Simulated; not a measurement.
# The substitutional impurity Tl_B in BP (F-43m) at charge +1, part 2 of 2

Wanted: the geometry of Tl_B at charge +1 in BP (F-43m), and the states that it brings. We take a cell of 54 host atoms with 1 B taken out and 1 Tl put in.

Plane-wave PAW DFT, r2SCAN; relaxation and single points of a defect supercell at fixed charge in a uniform background.

So far: Starting point; Geometry, r2SCAN.

### 2. Geometry, r2SCAN (continued)

Level of this step: plane-wave PAW DFT, r2SCAN; relaxation of all atoms of a defect supercell at fixed charge in a uniform background; PAW set soft_1.

Relaxation path:

```csv
step,energy less that of the first step (eV),largest force component (eV/Å)
1,0.0000,11.4922
2,-9.3021,4.4155
3,-12.6969,0.8208
4,-12.6206,1.8683
5,-12.8852,0.0561
6,-12.8858,0.0295
7,-12.8862,0.0047
```

Relaxation step 4 was tried and not accepted.

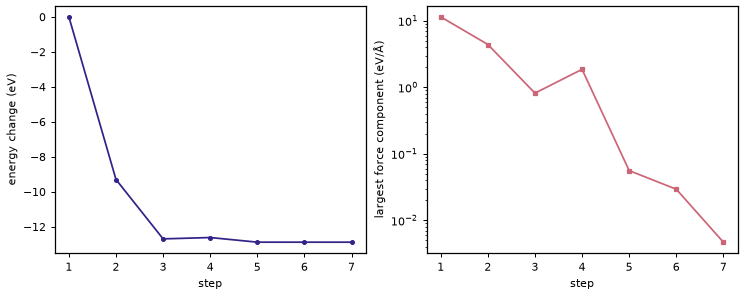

Energy and largest force along the relaxation.

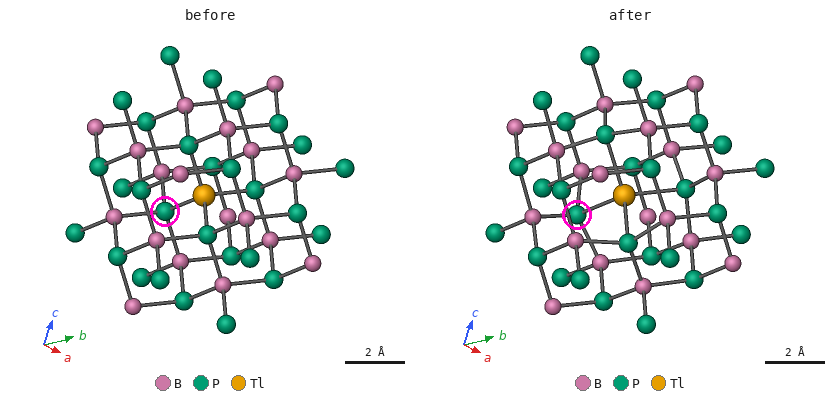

Before and after: the atoms that start within 5 Å of the centre. P22, which moves most, is ringed if it is among them.

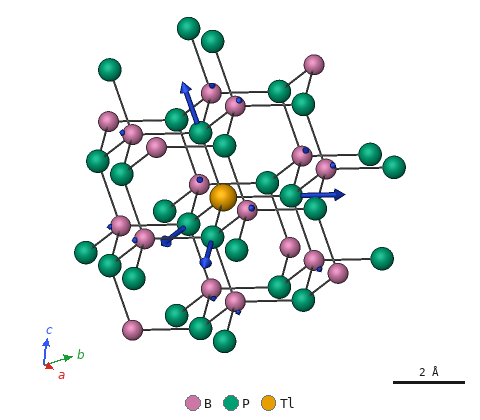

Displacements in the relaxation from the typed sites near the centre, exaggerated, the mean shift taken out; the longest in the cell stands for 0.41 Å.

The atoms that moved most (Å, from the sites as typed, ahead of the random displacement, the mean shift of all atoms taken out):

```csv
atom,dx,dy,dz,length
P22,-0.239,-0.239,-0.239,0.414
P24,0.238,0.238,-0.240,0.414
P28,0.238,-0.240,0.238,0.414
P40,-0.240,0.238,0.238,0.414
B43,0.033,0.033,0.020,0.051
B11,0.020,0.033,0.033,0.051
B53,0.033,0.020,0.033,0.051
B37,-0.020,0.033,-0.032,0.050
```

The largest force component ends at 0.0047 eV/Å, within the tolerance of 0.02 eV/Å. The energy fell by 12.89 eV, counted from the randomly displaced start.

Neighbours of Tl47 at the end:

```csv
atom,distance (Å)
P40,2.376
P24,2.376
P28,2.376
P22,2.385
B53,3.249
B43,3.249
B11,3.249
B25,3.254
B35,3.254
B5,3.254
B37,3.254
B51,3.254
B9,3.254
B41,3.257
B45,3.257
B29,3.257
```

### 3. Levels and charges at this geometry

This run also reports how far each state near the gap is spread, and the spin density at the nuclei.

File qp1_M3.point/input.yaml:

```yaml
crystal:
  checkpoint: "../qp1_M3.relax.run"
  host: checkpoint
total_charge: 1
basis:
  ecutwfc: 500
  xc_grid: 2
hamiltonian:
  xc: r2scan
  pseudopotentials: { kind: paw, paw: { folder: soft_1 } }
kpoints:
  mp_grid: { grid: [2, 2, 2], shift: [0.5, 0.5, 0.5] }
magnetization:
  spin_polarized: true
  initial_magnetization: 3
  spin_locking: { lock_magnetization: hard }
scf:
  occupations: { method: fixed }
  max_iter: 100
output:
  forces: true
  eigenvalues: true
  charged_corrections:
    epsilon: 9.31
    static_epsilon: 9.42
    defect_position: [0.666667, 0.333333, 0.666667]
  eigenstates: { localisation: true }
  populations: true
  efg: {}
checkpoint:
  read: "../qp1_M3.relax.run"
  write: "../qp1_M3.point.run"
  compress: false
  write_wavefunctions: false
  write_every: 100000
```

Launch:

```
dft run input.yaml --threads 4 --pin off --max-ram 7536MiB --backend cpu --events-out ev --progress --plain --runs-dir out
```

Numbers of over 12 decimals in the logs are rounded to 6 here.

The log of the run:

```text
[...]
crystal.checkpoint: the structure is that of <dir>, a `relax` run, at its step 7: its result, under r2scan at a charge of 1 e; 54 atoms read, 0 with a starting moment; crystal.structure_sha256 for this input is
Tl: output.efg is read without spin–orbit coupling, which moves field gradients at and beside such atoms by some per cent and up to a factor of two; PAW files take it under magnetization.noncollinear and magnetization.spin_orbit
[...]
Crystal: 54 atoms, lattice volume = 630.129 Å³
Basis set: ecut = 500 eV, 16049 PW (Γ), exchange–correlation on 144×144×144 points (8 copies of the dense FFT grid, shifted against one another)
Bands: 168, of which v1, the nominal top of the filled ones, is band 113 counted from 1 (112 counted from 0)
Symmetry: 1 space group operations
[...]
k-points: 4 of 8 (time reversal used)
[...]
Stability of the state it starts from, as read at its close in the collinear treatment: not read, because the mixer in use, unlike msr1, does not test its closes by its own steps (another_mixer); its run was given moments
Starting moments: Σ|m| = 3 μB on 54 of 54 sites; this step starts from the density that it was given
[...]
SCF iter   1: F=—  HF=-36056.104676 eV  |F-HF|=—  |Δ(HF+E_count)|=         —  Δρ=9.59e-7 (↑9.49e-7 ↓9.59e-7)  dr2=1.96e-8  dr2_τ=5.60e-11  dr2_m=1.01e-11  M=3.000 μB ∫|m|=3.006 μB  β_m=1.20  ethr=2.77e-11  ⟨swp⟩=3.5  Hψ=3182  notcnv=0
[...]
SCF iter   2: F=-36056.104676 eV  HF=-36056.104676 eV  |F-HF|=2.71e-9  |Δ(HF+E_count)|=   2.15e-9  Δρ=7.24e-7 (↑7.21e-7 ↓7.24e-7)  dr2=1.12e-8  dr2_τ=3.28e-11  dr2_m=1.35e-12  M=3.000 μB ∫|m|=3.006 μB  ethr=8.73e-12  ⟨swp⟩=2.0  Hψ=2276  notcnv=0
SCF 1 converged in 2 iterations: F = -36056.104676 eV  dr2 = 1.12e-8
[...]
this state was not tested for a lower state beside it, because the mixer in use, unlike msr1, does not test its closes by its own steps (another_mixer; see scf.mixing.algorithm and scf.lower_state_search)
SCF converged after 2 iterations
Magnetization: 3.0000 μB (114.0000 up, 111.0000 down)
Absolute magnetization: 3.0075 μB (∫|ρ↑−ρ↓|, with the PAW one-centre terms)
[...]
Per-site moments (μB) at R_I (Å): [(0.00708525, 0.807875), (0.036888, 0.799765), (0.00709457, 0.807463), [... 51 left out ...]
Free energy (F): -36056.104676 eV
[...]
Internal energy: -36056.104676 eV  (E = F + TS)
E sigma→0 (E₀):  -36056.104676 eV
Fermi energy:    10.409262 (↑ 11.136917, ↓ 9.415002) eV
[...]
--- Forces (eV/Å), atoms counted from 1 ---
  atom   1  B     -0.00044200     0.00118655    -0.00120041
  atom   2  P      0.00148270     0.00179139    -0.00116080
  [... 6 atoms left out ...]
  atom   9  B      0.00232646    -0.00213923    -0.00150468
  [... 1 atom left out ...]
  atom  11  B      0.00225273    -0.00064617     0.00000518
  [... 10 atoms left out ...]
  atom  22  P     -0.00089199    -0.00049697    -0.00211828
  [... 1 atom left out ...]
  atom  24  P     -0.00259495    -0.00123364    -0.00348160
  [... 3 atoms left out ...]
  atom  28  P     -0.00220972    -0.00227315    -0.00324232
  [... 11 atoms left out ...]
  atom  40  P     -0.00470776     0.00079922    -0.00127597
  [... 4 atoms left out ...]
  atom  45  B      0.00106683    -0.00067529     0.00016633
  [... 1 atom left out ...]
  atom  47  Tl     0.00454715     0.00183501     0.00317974
  [... 3 atoms left out ...]
  atom  51  B     -0.00063051     0.00149892    -0.00072404
  [... 1 atom left out ...]
  atom  53  B      0.00114041     0.00097675     0.00154335
  [... 1 atom left out ...]
  max |Σ_I F_I| component: 6.14e-4 eV/Å
--- PAW observables at the nuclei: V_zz in 10²¹ V/m², potentials from the cell's mean, atoms counted from 1 ---
  [... 16 lines on atoms farther from the defect left out ...]
  atom   9  B  V_zz =    +0.172531   η = 0.3377   by run symmetry: allowed
            electrostatic potential = -326.517561 V   contact ρ = 485.192652 e/Å³   contact ρ_s (e/Å³): all electrons +0.123852, valence +0.144519
  [... 2 lines on atoms farther from the defect left out ...]
  atom  11  B  V_zz =    +0.215105   η = 0.2516   by run symmetry: allowed
[...]
atom  22  P  V_zz =    +3.206404   η = 0.0004   by run symmetry: allowed
[...]
atom  24  P  V_zz =    +2.688358   η = 0.0528   by run symmetry: allowed
[...]
atom  28  P  V_zz =    +2.689439   η = 0.0530   by run symmetry: allowed
[...]
atom  40  P  V_zz =    +2.686523   η = 0.0532   by run symmetry: allowed
[...]
atom  45  B  V_zz =    +0.142880   η = 0.7863   by run symmetry: allowed
[...]
atom  47  Tl V_zz =    +1.725899   η = 0.0276   by run symmetry: allowed
[...]
atom  51  B  V_zz =    +0.172552   η = 0.3413   by run symmetry: allowed
[...]
atom  53  B  V_zz =    +0.214850   η = 0.2565   by run symmetry: allowed
[...]
--- Charged-cell corrections in eV (Makov–Payne, q = +1.000 e, ε = 9.310 of the electrons, 9.420 with the ions) ---
[...]
E_corr1          = +0.260537  (monopole, q²α_M/2εL)
  F Makov-Payne    = n/a  (the rows are of the electrons' constant alone; dft place-levels tells what screens the charge)
[...]
--- Band table (eV; the first three rows and the last of 8) ---
[...]
[... further k-points left out ...]
--- Löwdin populations: 54 sites ---
  site symbol       q [e]    m [muB]
     0      B      3.6350     0.0164
     1      P      4.2474     0.0649
  [... 6 atoms left out ...]
     8      B      3.6319     0.0553
  [... 1 atom left out ...]
    10      B      3.6359     0.0562
  [... 10 atoms left out ...]
    21      P      4.3966     0.2223
  [... 1 atom left out ...]
    23      P      4.4014     0.2253
  [... 3 atoms left out ...]
    27      P      4.4013     0.2254
  [... 11 atoms left out ...]
    39      P      4.4014     0.2252
  [... 4 atoms left out ...]
    44      B      3.6341     0.0566
  [... 1 atom left out ...]
    46     Tl     12.7913     0.2874
  [... 3 atoms left out ...]
    50      B      3.6319     0.0553
  [... 1 atom left out ...]
    52      B      3.6360     0.0562
  [... 1 atom left out ...]
  spilling = 0.008811 (of n_electrons = 225.000000)
```

It took 1.8 min on 4 threads of Arm Neoverse N1, shared host; peak memory 3.1 GiB.

States next to the filling edge at the first k-point, on the run's own zero (eigenstates.tsv). The participation number counts the atoms that a state is spread over, of 54; bands count from 0.

```csv
spin,band,energy (eV),occupation,participation,largest share on,share
down,105,8.342,1.00,38.5,P48,0.05
down,106,8.363,1.00,45.6,B11,0.03
down,107,8.363,1.00,45.6,P42,0.04
down,108,8.988,1.00,40.5,P40,0.05
down,109,8.988,1.00,40.5,P28,0.05
down,110,9.415,1.00,15.0,P22,0.18
down,111,10.191,0.00,17.0,P40,0.14
down,112,10.192,0.00,17.0,P28,0.16
down,113,11.349,0.00,47.9,Tl47,0.04
down,114,11.575,0.00,51.8,B21,0.03
down,115,11.575,0.00,51.8,P2,0.03
up,108,8.867,1.00,38.4,P40,0.06
up,109,8.868,1.00,38.4,P28,0.06
up,110,9.093,1.00,20.1,P22,0.15
up,111,9.852,1.00,22.6,P40,0.11
up,112,9.853,1.00,22.6,P28,0.13
up,113,11.118,1.00,41.3,Tl47,0.06
up,114,11.486,0.00,50.2,P32,0.04
up,115,11.486,0.00,50.2,P16,0.03
up,116,11.779,0.00,49.8,P20,0.03
up,117,11.779,0.00,49.8,P4,0.03
up,118,11.787,0.00,44.5,P22,0.04
```

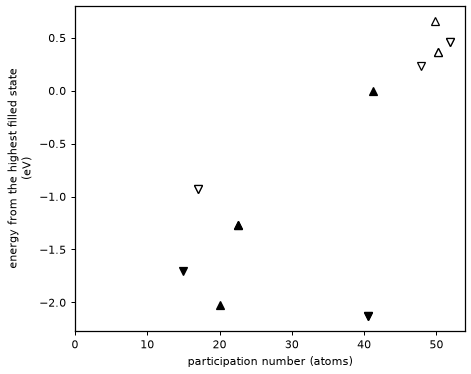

States next to the filling edge at the first k-point: energy against spread. Filled marks are occupied, open marks empty; triangles up and down are the spins.

Under r2SCAN at the first k-point of a 2×2×2 shifted mesh, the highest filled state is spin up, spread over 41 of 54 atoms, and the lowest empty one, 0.93 eV below it, is spin down, spread over 17 of 54 atoms.

Löwdin populations of the atoms near the centre, and their excess over far atoms of the same element, which can also hold differences between inequivalent host sites (the log counts sites from 0):

```csv
atom,distance from the centre (Å),electrons,excess
Tl47,0.00,12.791,-
P40,2.38,4.401,0.137
P28,2.38,4.401,0.137
P24,2.38,4.401,0.137
P22,2.38,4.397,0.132
B11,3.25,3.636,0.006
B53,3.25,3.636,0.006
B9,3.25,3.632,0.002
```

The largest moments in the atoms' spheres: Tl47 0.09, P28 0.08, P24 0.08, P40 0.08, P22 0.08, P34 0.04 μB.

Isotropic hyperfine couplings from the contact spin densities (Fermi contact term with core polarisation, no dipolar part), the largest:

```csv
atom,isotope,distance from the centre (Å),contact spin density (e/Å³),A (MHz)
Tl47,205Tl,0.00,26.0,3367.8
P28,31P,2.38,0.667,59.7
P24,31P,2.38,0.667,59.7
P40,31P,2.38,0.667,59.6
P22,31P,2.38,0.586,52.4
P34,31P,4.94,0.363,32.5
P20,31P,4.94,0.363,32.4
P4,31P,4.94,0.363,32.4
P32,31P,4.94,0.304,27.2
P16,31P,4.94,0.304,27.2
```

From the caveats of place-levels on the r2SCAN run of this state at a 2×2×2 shifted mesh, each cut to its opening words:

- charge +1 (3 μB): its alignment with the host at atomic sites is doubtful: the mean over the far sites moves by -0.1206 eV from their farther parts to their nearer, more than [...]
- charge +1 (3 μB): its moments are held at its close (magnetization.spin_locking), by a field of 0.728 eV a Bohr magneton, and its energy and levels are of the state that this [...]
- charge +1 (3 μB): flagged: stability check not made

### 4. What came out

```json
{"charge": "+1", "total moment": "3.00 μB, locked in the input", "energy over the lowest state of this charge, uncorrected": "1.56 eV", "energy gained in the first finished relaxation of this state as set up": "12.89 eV, from the randomly displaced start", "largest displacement from the ideal sites": "0.41 Å", "neighbours of Tl47": "P 2.38, P 2.38, P 2.38, P 2.39, B 3.25, B 3.25, B 3.25, B 3.25, B 3.25, B 3.25, B 3.25, B 3.25, B 3.25, B 3.26 Å", "move of Tl47 off its site": "0.01 Å", "highest filled state at the first k-point": "spin up, spread over 41 of 54 atoms", "lowest empty state at the first k-point": "0.93 eV below it, spin down, spread over 17 of 54 atoms"}
```

At charge +1 the cell relaxes by 12.89 eV from its start (a figure that depends in part on that start) in its first finished relaxation; after the last one (r2SCAN) atoms stand up to 0.41 Å from the ideal sites; at the first k-point the highest filled state is spread over 41 of 54 atoms and the lowest empty one lies 0.93 eV below it. place-levels (r2SCAN) holds charge +1 at 1 μB (lowest) and 3 μB (1.56 eV over the lowest), and puts (+1/0) at -0.05 eV (with band filling) above the valence top, with a gap of 1.41 eV. Another run of this charge, with another spin or start, lies 1.56 eV lower under r2SCAN at a 2×2×2 shifted mesh, so this is not the ground state. The energy fell by 12.886 eV from the randomly displaced start; against the sites as typed, P22 ends farthest off, by 0.41 Å, once the mean shift is taken out. Under r2SCAN the spin or a carrier reads as spread out; as far as it is, those hyperfine couplings shrink as the cell grows and aren't those of a centre alone. Limits: r2SCAN makes the gap too small and tends to spread out bound carriers; spin–orbit coupling, which can matter with heavy atoms, is left out.

[Logs are printed without paths, hosts, clocks, repeated set-up lines and the standing remarks that a program may print on its own settings, such as how far it seeks lower states.]

[Hosts, paths, dates, database ids (printed as entryN), source tags and the programs' standing remarks are cut or masked in the printed files.]

[A defect's name tells the site on which it was built; relaxed atoms can leave that site.]

[For some hosts the program warned that the k-mesh of the response run may be too coarse for force constants and the static dielectric constant; such warnings are not shown here.]
